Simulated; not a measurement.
# SrI2: single-point calculation

The run: single-point calculation of SrI2 (Pnma, 12 atoms in the cell). Method and program: DFT, PBE, plane waves, PAW, no spin polarisation.

The structure derives from a Materials Project entry. Figures and captions count atoms from 1; the log counts them from 0 in places.

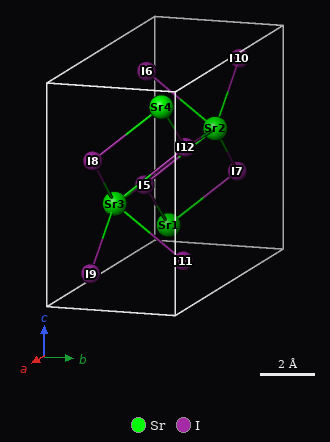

The structure as given in the input (ball-and-stick view of the cell of the calculation, seen slightly off an axis; atoms are numbered from 1 in the order of the input).

Summary:

- outcome: converged
- space group (tolerance 0.01 Å): Pnma (62)
- electrons treated: 176
- free energy: −74300.7587 eV
- Fermi energy: 3.962 eV
- gap on the k-point mesh: 3.83 eV
- pressure: 0.00 GPa
- largest force (length of the vector): 0.002 eV/Å
- hardware: 8 threads of Arm Neoverse V1, 24 GiB of memory available, shared host
- wall time: 7.8 s (CPU time 55 s)
- peak memory: 2.1 GiB

Notes:

Settings chosen away from the usual ones: kpoints.mp_grid.grid set to [2, 3, 3] (from [2, 4, 4]); scf.occupations.width removed; scf.occupations.method set to tetrahedron (from gaussian); accuracy set to high; basis.ecutwfc removed. These settings are looser than, or depart from, a standard set-up, so the numbers are not reference values for this system.

Input file:
```yaml
crystal:
  lattice:
    - [12.5720400705, 0.0, 0.0]
    - [0.0, 5.0365115261, 0.0]
    - [0.0, 0.0, 8.5065043583]
  atoms:
    - { symbol: Sr, position: [0.1689005428, 0.25, 0.1278526655] }
    - { symbol: Sr, position: [0.3310994572, 0.75, 0.6278526655] }
    - { symbol: Sr, position: [0.6689005428, 0.25, 0.3721473345] }
    - { symbol: Sr, position: [0.8310994572, 0.75, 0.8721473345] }
    - { symbol: I, position: [0.3929019204, 0.25, 0.3743708762] }
    - { symbol: I, position: [0.3733222904, 0.25, 0.8760482393] }
    - { symbol: I, position: [0.1266777096, 0.75, 0.3760482393] }
    - { symbol: I, position: [0.8733222904, 0.25, 0.6239517607] }
    - { symbol: I, position: [0.8929019204, 0.25, 0.1256291238] }
    - { symbol: I, position: [0.1070980796, 0.75, 0.8743708762] }
    - { symbol: I, position: [0.6266777096, 0.75, 0.1239517607] }
    - { symbol: I, position: [0.6070980796, 0.75, 0.6256291238] }
kpoints:
  mp_grid: { grid: [2, 3, 3] }
hamiltonian:
  xc: pbe
scf:
  occupations: { method: tetrahedron }
output:
  forces: true
  eigenvalues: true
  stress: true
accuracy: high
```

Command:
```bash
dft run input.yaml --threads 8 --pin off --max-ram 14336MiB --backend cpu --events-out ev --progress --plain --runs-dir out
```

Output:
```
Warning: output.forces, output.stress, relax.cell or npt_langevin: where a Kohn–Sham band that disperses or a degenerate level is filled in part under the method tetrahedron, the forces or the stress that this run publishes need not agree with its energy (scf.occupations.method in the input reference, under Limitations); prefer a smearing scheme for the forces or the stress
band count auto-derived: 110 (N_el = 176.0; filled up to band 88; 106 by the electrons, moments and atoms)
Engine: dft, aarch64-unknown-linux-gnu
Pseudopotentials: kind: paw
Pseudopotential: Sr, paw, valence charge 10, recommended cutoff 420 eV (normal), Sr.paw
Pseudopotential: I, paw, valence charge 17, recommended cutoff 420 eV (normal), I.paw
Functional definition: PBE
  parameter kappa = 0.804
  parameter beta = 0.06672455060314922
  exchange = pbe_x(kappa = kappa, mu = beta*pi^2/3)
  correlation = pbe_c(beta = beta)
Crystal: 12 atoms, lattice volume = 538.625 Å³
Basis set: ecut = 420 eV, 10563 PW (Γ), exchange–correlation on 200×80×144 points (8 copies of the dense FFT grid, shifted against one another)
Bands: 110, of which v1, the nominal top of the filled ones, is band 88 counted from 1 (87 counted from 0)
Symmetry: 8 space group operations
Space group: Pnma (ITA 62), of the structure as read, at distance tolerance 8.1e-5 Å
k-points: 8 of 18
Non-local potential: Sr, projectors of the file, l = 0: 3, l = 1: 2, l = 2: 2
Non-local potential: I, projectors of the file, l = 0: 2, l = 1: 2, l = 2: 2, l = 3: 2
PAW form: soft (Blöchl's): semilocal exchange-correlation on the pseudo side does not see the compensation charge
PAW one-centre angular grid: Sr, 110 points (default); XC on 64 Gauss nodes
PAW one-centre angular grid: I, 590 points (default); XC on 64 Gauss nodes
Initial density: superposition of atomic densities (neutral atoms: chi_scale 0, normalization atom), corrected by the library's trained network
Initial wavefunctions: pseudopotential atomic-orbital guess
Functional: x = pbe(κ = 0.804, μ = 0.2195149727645171), c = pbe(β = 0.06672455060314922)
SCF iter   1: F=—  HF=-74300.752094 eV  |F-HF|=—  |Δ(HF+E_count)|=         —  Δρ=6.36e-4  dr2=2.04e-3  ethr=1.77e-3  ⟨swp⟩=11.1  Hψ=4685  notcnv=0  defer=25
preconditioner: auto → Resta (q_TF=auto, 2.264 Å⁻¹)  ε∞=3.0  [insulator: Δε(μ)=3.829 eV  Ē_g=8.971 eV  n_scr=104 (ndim 8)  ℏωp=12.8 eV  f_vac=0.139  ε∞_Penn≈3.0]
SCF iter   2: F=—  HF=-74300.757257 eV  |F-HF|=—  |Δ(HF+E_count)|=   5.16e-3  Δρ=3.68e-4  dr2=6.32e-4  ethr=1.16e-6  ⟨swp⟩=4.4  Hψ=2354  notcnv=0  defer=135
SCF iter   3: F=—  HF=-74300.758633 eV  |F-HF|=—  |Δ(HF+E_count)|=   1.38e-3  Δρ=9.68e-5  dr2=4.59e-5  ethr=3.59e-7  ⟨swp⟩=3.1  Hψ=1181  notcnv=0  defer=135
SCF iter   4: F=—  HF=-74300.758651 eV  |F-HF|=—  |Δ(HF+E_count)|=   1.77e-5  Δρ=4.10e-5  dr2=9.42e-6  ethr=2.61e-8  ⟨swp⟩=4.1  Hψ=1532  notcnv=0  defer=135
SCF iter   5: F=—  HF=-74300.758654 eV  |F-HF|=—  |Δ(HF+E_count)|=   3.90e-6  Δρ=9.87e-6  dr2=7.48e-7  ethr=5.35e-9  ⟨swp⟩=3.0  Hψ=1081  notcnv=0  defer=135
iter 6 met the thresholds in force, and the SCF goes on for the forces or the stress (scf.convergence.dr2_threshold)
SCF iter   6: F=-74300.758655 eV  HF=-74300.758655 eV  |F-HF|=1.93e-7  |Δ(HF+E_count)|=   4.86e-7  Δρ=3.11e-6  dr2=7.18e-8  ethr=5.68e-11  ⟨swp⟩=10.6  Hψ=5555  notcnv=0
SCF iter   7: F=—  HF=-74300.758655 eV  |F-HF|=—  |Δ(HF+E_count)|=   2.12e-7  Δρ=1.09e-6  dr2=5.03e-9  ethr=4.08e-11  ⟨swp⟩=4.6  Hψ=1220  notcnv=0  defer=135
SCF iter   8: F=—  HF=-74300.758655 eV  |F-HF|=—  |Δ(HF+E_count)|=   1.23e-8  Δρ=4.42e-7  dr2=1.09e-9  ethr=2.86e-12  ⟨swp⟩=4.9  Hψ=1428  notcnv=0  defer=135
SCF iter   9: F=-74300.758655 eV  HF=-74300.758655 eV  |F-HF|=8.73e-11  |Δ(HF+E_count)|=   2.02e-9  Δρ=1.66e-7  dr2=1.33e-10  ethr=1.00e-12  ⟨swp⟩=3.0  Hψ=3348  notcnv=0
SCF 1 converged in 9 iterations: F = -74300.758655 eV  dr2 = 1.33e-10
  greatest PAW one-centre occupation: 0.999 electrons in one spin orbital (limit 2), on the I atom at site 11 (counted from 0), in its partial waves of l = 2
SCF converged after 9 iterations
Stability not checked: this state was not tested for a lower state beside it, because cold or Methfessel-Paxton smearing, or corrected tetrahedra, fill the levels in a way that the test cannot read (fill_not_monotonic; see scf.lower_state_search)
Free energy (F): -74300.758655 eV
Harris-Foulkes:  -74300.758655 eV  (|F-HF|=8.73e-11)
Internal energy: -74300.758655 eV  (E = F + TS)
E sigma→0 (E₀):  -74300.758655 eV
Fermi energy:    3.962118 eV
--- Per-component energies (eV) ---
  E_band       = -3666.935116
  E_kinetic    = 2484.918621
  E_local      = -20408.818457  (includes V_loc(G=0)·N_el)
  E_nonlocal   = 84.986620
  E_hartree    = 9676.308623
  E_xc         = -1716.703818
  E_vxc        = -1675.381117  (∫ρ·V_xc dr)
  E_paw        = -49314.337927  (= ΣΔE_a)
  E_vpaw       = -3505.257597  (= ΣTr[D̂ρ^β])
  E_aug_tail   = -0.000072  (compensation charges beyond the density's cutoff)
  E_ewald      = -15107.112246
  E_smearing   = -0.000000  (= −TS)
  E_closure    = -0.000000  (closes the sum)
  Σ components = -74300.758655   (vs F -74300.758655, Δ=0.00e0)
--- Forces (eV/Å), atoms counted from 1 ---
  atom   1  Sr     0.00119613     0.00000000    -0.00007151
  atom   2  Sr    -0.00119613     0.00000000    -0.00007151
  atom   3  Sr     0.00119613     0.00000000     0.00007151
  atom   4  Sr    -0.00119613     0.00000000     0.00007151
  atom   5  I     -0.00096333     0.00000000     0.00090219
  atom   6  I     -0.00109398     0.00000000    -0.00121639
  atom   7  I      0.00109398     0.00000000    -0.00121639
  atom   8  I     -0.00109398     0.00000000     0.00121639
  atom   9  I     -0.00096333     0.00000000    -0.00090219
  atom  10  I      0.00096333     0.00000000     0.00090219
  atom  11  I      0.00109398     0.00000000     0.00121639
  atom  12  I      0.00096333     0.00000000    -0.00090219
  max |Σ_I F_I| component: 8.67e-19 eV/Å
--- Stress (GPa, compression-positive) ---
       -0.006202       0.000000       0.000000
        0.000000       0.012264       0.000000
        0.000000       0.000000      -0.000261
  P = ⅓ Tr σ = 0.0019 GPa (0.019 kbar)
--- Band table (eV; the first three rows and the last of 8) ---
  k-point 0: bands = ["-39.4759", "-39.4759", "-39.4759", "-39.4759", "-39.4693", "-39.4693", "-39.4690", "-39.4690", "-39.4689", "-39.4689", "-39.4689", "-39.4689", "-39.4575", "-39.4575", "-39.4575", "-39.4575", "-39.4552", "-39.4552", "-39.4552", "-39.4552", "-39.2519", "-39.2519", "-39.2519", "-39.2519", "-39.2509", "-39.2509", "-39.2509", "-39.2509", "-39.2284", "-39.2284", "-39.2284", "-39.2284", "-39.2243", "-39.2243", "-39.2242", "-39.2242", "-39.2177", "-39.2177", "-39.2177", "-39.2177", "-30.3978", "-30.3976", "-30.3972", "-30.3970", "-12.4330", "-12.4193", "-12.4147", "-12.4085", "-12.4041", "-12.4014", "-12.3849", "-12.3827", "-12.3798", "-12.3793", "-12.3778", "-12.3760", "-7.3906", "-7.1688", "-7.1323", "-7.0285", "-6.8643", "-6.8018", "-6.8007", "-6.7910", "1.4825", "1.4879", "1.8240", "2.0072", "2.0451", "2.3461", "2.3791", "2.5559", "2.5762", "2.5981", "2.6482", "2.7945", "2.9679", "3.0899", "3.2519", "3.2676", "3.3833", "3.5907", "3.6036", "3.6054", "3.6468", "3.7722", "3.8148", "3.9621", "7.7871", "7.8127", "8.0619", "8.3684", "8.4848", "8.4912", "8.8385", "8.8991", "8.9907", "9.0497", "9.1482", "9.1762", "9.2477", "9.4828", "9.5033", "9.7794", "9.8414", "9.8954", "9.9174", "10.0130", "10.0272", "10.2875"]
  k-point 1: bands = ["-39.4759", "-39.4759", "-39.4759", "-39.4759", "-39.4693", "-39.4693", "-39.4690", "-39.4690", "-39.4689", "-39.4689", "-39.4689", "-39.4689", "-39.4575", "-39.4575", "-39.4575", "-39.4575", "-39.4552", "-39.4552", "-39.4552", "-39.4552", "-39.2519", "-39.2519", "-39.2519", "-39.2519", "-39.2509", "-39.2509", "-39.2509", "-39.2509", "-39.2284", "-39.2284", "-39.2284", "-39.2284", "-39.2243", "-39.2243", "-39.2242", "-39.2242", "-39.2177", "-39.2177", "-39.2177", "-39.2177", "-30.3977", "-30.3974", "-30.3974", "-30.3971", "-12.4312", "-12.4220", "-12.4123", "-12.4052", "-12.4021", "-12.3948", "-12.3874", "-12.3836", "-12.3818", "-12.3815", "-12.3810", "-12.3790", "-7.3224", "-7.2003", "-7.0903", "-7.0406", "-6.8977", "-6.8672", "-6.7958", "-6.7809", "1.6944", "1.8008", "1.8603", "2.1501", "2.3142", "2.3720", "2.4275", "2.5429", "2.5481", "2.7078", "2.7132", "2.7918", "2.8907", "3.0511", "3.0961", "3.0986", "3.1395", "3.1660", "3.2748", "3.4591", "3.4897", "3.5977", "3.8374", "3.9143", "8.0270", "8.2868", "8.3969", "8.4339", "8.5818", "8.6255", "8.6618", "8.7180", "9.1013", "9.1957", "9.2830", "9.4072", "9.4931", "9.5396", "9.5413", "9.7149", "9.7619", "9.8434", "9.8544", "9.8780", "10.0470", "10.1204"]
  k-point 2: bands = ["-39.4759", "-39.4759", "-39.4759", "-39.4759", "-39.4693", "-39.4693", "-39.4691", "-39.4691", "-39.4689", "-39.4689", "-39.4689", "-39.4689", "-39.4575", "-39.4575", "-39.4575", "-39.4575", "-39.4552", "-39.4552", "-39.4552", "-39.4552", "-39.2520", "-39.2520", "-39.2520", "-39.2520", "-39.2509", "-39.2509", "-39.2509", "-39.2509", "-39.2284", "-39.2284", "-39.2284", "-39.2284", "-39.2243", "-39.2243", "-39.2243", "-39.2243", "-39.2177", "-39.2177", "-39.2177", "-39.2177", "-30.3971", "-30.3970", "-30.3968", "-30.3967", "-12.4325", "-12.4224", "-12.4177", "-12.4122", "-12.4083", "-12.4057", "-12.4025", "-12.3972", "-12.3948", "-12.3891", "-12.3774", "-12.3763", "-7.2225", "-7.1045", "-7.0692", "-7.0522", "-6.8442", "-6.8287", "-6.8239", "-6.8130", "1.5139", "1.5570", "1.8427", "1.9260", "2.0004", "2.0942", "2.1748", "2.2398", "2.4541", "2.4767", "2.6477", "2.6509", "2.7400", "3.1787", "3.2500", "3.3017", "3.3246", "3.3626", "3.4306", "3.5770", "3.5899", "3.6637", "3.7038", "3.7579", "8.0450", "8.0744", "8.4568", "8.4717", "8.8233", "8.8363", "8.9037", "9.1750", "9.2161", "9.3236", "9.3913", "9.5370", "9.6424", "9.6761", "9.7291", "9.9391", "10.0089", "10.0126", "10.0205", "10.1391", "10.1797", "10.3730"]
  k-point 7: bands = ["-39.4759", "-39.4759", "-39.4759", "-39.4759", "-39.4693", "-39.4693", "-39.4691", "-39.4691", "-39.4689", "-39.4689", "-39.4689", "-39.4689", "-39.4575", "-39.4575", "-39.4575", "-39.4575", "-39.4552", "-39.4552", "-39.4552", "-39.4552", "-39.2520", "-39.2520", "-39.2520", "-39.2520", "-39.2509", "-39.2509", "-39.2509", "-39.2509", "-39.2284", "-39.2284", "-39.2284", "-39.2284", "-39.2243", "-39.2243", "-39.2243", "-39.2243", "-39.2177", "-39.2177", "-39.2177", "-39.2177", "-30.3970", "-30.3970", "-30.3968", "-30.3968", "-12.4235", "-12.4235", "-12.4189", "-12.4189", "-12.4091", "-12.4091", "-12.4022", "-12.4022", "-12.3856", "-12.3856", "-12.3787", "-12.3787", "-7.1531", "-7.1531", "-7.0600", "-7.0600", "-6.8506", "-6.8506", "-6.8199", "-6.8199", "1.7294", "1.7294", "1.9219", "1.9219", "2.1099", "2.1099", "2.3204", "2.3204", "2.4033", "2.4033", "2.7535", "2.7535", "2.9303", "2.9303", "3.0097", "3.0097", "3.2263", "3.2263", "3.2853", "3.2853", "3.5282", "3.5282", "3.7176", "3.7176", "8.3073", "8.3073", "8.7118", "8.7118", "9.0161", "9.0161", "9.1206", "9.1206", "9.3269", "9.3269", "9.3409", "9.3409", "9.5170", "9.5170", "9.7812", "9.7812", "9.8604", "9.8604", "10.0357", "10.0357", "10.3563", "10.3563"]
```
